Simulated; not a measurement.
# Ionisation of F: one atom, several choices of functional

Aim: the ionisation energy of F ([He] 2s2 2p5) to F⁺ ([He] 2s2 2p4) for each choice of functional, and which comes nearest the tabulated value.

The numbers are computed with a radial shooting solver on a logarithmic mesh, Libxc functionals (non-relativistic Kohn-Sham, spin-polarised, spherical densities, point nucleus; open shells are filled with parallel spins first), except any that are marked as measured or tabulated.

## Step 1: Starting point

```
element       : fluorine (Z = 9)
charge        : 0
electrons     : 9
configuration : [He] 2s2 2p5
ion           : F⁺, [He] 2s2 2p4
choices       : LDA (Slater exchange, Perdew-Wang correlation); Tao-Mo meta-GGA; exchange-only B88; TPSS; revTPSS; OLYP; PBE
```

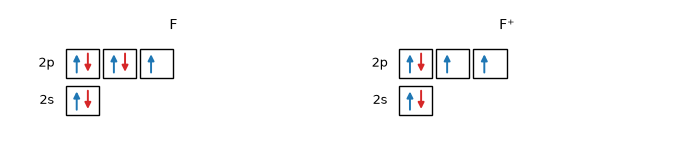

Outer shells as boxes.

## Step 2: LDA (Slater exchange, Perdew-Wang correlation): F

Input:

```text
Z 9
configuration [He] 2s2 2p5
relativity non-relativistic
functional lda,pw
spin polarised
nucleus point
```

## Step 3: LDA (Slater exchange, Perdew-Wang correlation): F⁺

Input:

```text
Z 9
configuration [He] 2s2 2p4
relativity non-relativistic
functional lda,pw
spin polarised
nucleus point
```

## Step 4: Tao-Mo meta-GGA: F

Input:

```text
Z 9
configuration [He] 2s2 2p5
relativity non-relativistic
functional tm,tm
spin polarised
nucleus point
```

## Step 5: Tao-Mo meta-GGA: F⁺

Input:

```text
Z 9
configuration [He] 2s2 2p4
relativity non-relativistic
functional tm,tm
spin polarised
nucleus point
```

## Step 6: exchange-only B88: F

Input:

```text
Z 9
configuration [He] 2s2 2p5
relativity non-relativistic
functional b88,
spin polarised
nucleus point
```

## Step 7: exchange-only B88: F⁺

Input:

```text
Z 9
configuration [He] 2s2 2p4
relativity non-relativistic
functional b88,
spin polarised
nucleus point
```

## Step 8: TPSS: F

Input:

```text
Z 9
configuration [He] 2s2 2p5
relativity non-relativistic
functional tpss,tpss
spin polarised
nucleus point
```

## Step 9: TPSS: F⁺

Input:

```text
Z 9
configuration [He] 2s2 2p4
relativity non-relativistic
functional tpss,tpss
spin polarised
nucleus point
```

## Step 10: revTPSS: F

Input:

```text
Z 9
configuration [He] 2s2 2p5
relativity non-relativistic
functional revtpss,revtpss
spin polarised
nucleus point
```

## Step 11: revTPSS: F⁺

Input:

```text
Z 9
configuration [He] 2s2 2p4
relativity non-relativistic
functional revtpss,revtpss
spin polarised
nucleus point
```

## Step 12: OLYP: F

Input:

```text
Z 9
configuration [He] 2s2 2p5
relativity non-relativistic
functional optx,lyp
spin polarised
nucleus point
```

## Step 13: OLYP: F⁺

Input:

```text
Z 9
configuration [He] 2s2 2p4
relativity non-relativistic
functional optx,lyp
spin polarised
nucleus point
```

## Step 14: PBE: F

Input:

```text
Z 9
configuration [He] 2s2 2p5
relativity non-relativistic
functional pbe,pbe
spin polarised
nucleus point
```

## Step 15: PBE: F⁺

Input:

```text
Z 9
configuration [He] 2s2 2p4
relativity non-relativistic
functional pbe,pbe
spin polarised
nucleus point
```

What does the calculation give? Wanted: for each run, functional; E(F); Δ-SCF; −ε(HOMO); <r> HOMO; error.

**Answer**, as computed:

| functional | E(F) (hartree) | Δ-SCF (eV) | −ε(HOMO) (eV) | <r> HOMO (bohr) | error (eV) |
| --- | --- | --- | --- | --- | --- |
| LDA (Slater exchange, Perdew-Wang correlation) | -99.11120 | 18.060 | 10.446 | 1.127 | +0.64 |
| Tao-Mo meta-GGA | -99.70883 | 17.646 | 10.088 | 1.127 | +0.22 |
| exchange-only B88 | -99.43264 | 16.646 | 9.182 | 1.139 | -0.78 |
| TPSS | -99.76026 | 17.791 | 10.242 | 1.126 | +0.37 |
| revTPSS | -99.71771 | 17.709 | 10.182 | 1.127 | +0.29 |
| OLYP | -99.74021 | 17.618 | 10.072 | 1.134 | +0.20 |
| PBE | -99.66566 | 17.846 | 10.235 | 1.127 | +0.42 |

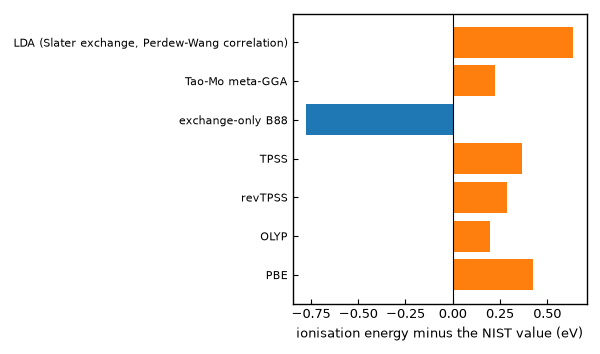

Each choice against the tabulated value.

**Reading.** The NIST Atomic Spectra Database lists 17.423 eV (measured). Nearest is OLYP (+0.20 eV off), farthest exchange-only B88 (-0.78 eV). The ionisation energies span 1.41 eV, the total energies of F 17.7 eV: most of the change in the total cancels in the difference. Open shells are spherical and high-spin; term and fine-structure splittings are not resolved.

**Sources of the measured values.**

NIST Atomic Spectra Database reports: ionisation energy of F 17.4228 eV.

Time and hardware: 14 timed runs behind this needed 0.1 to 0.22 s of wall time each (median 0.12 s), on one thread (processor not recorded).
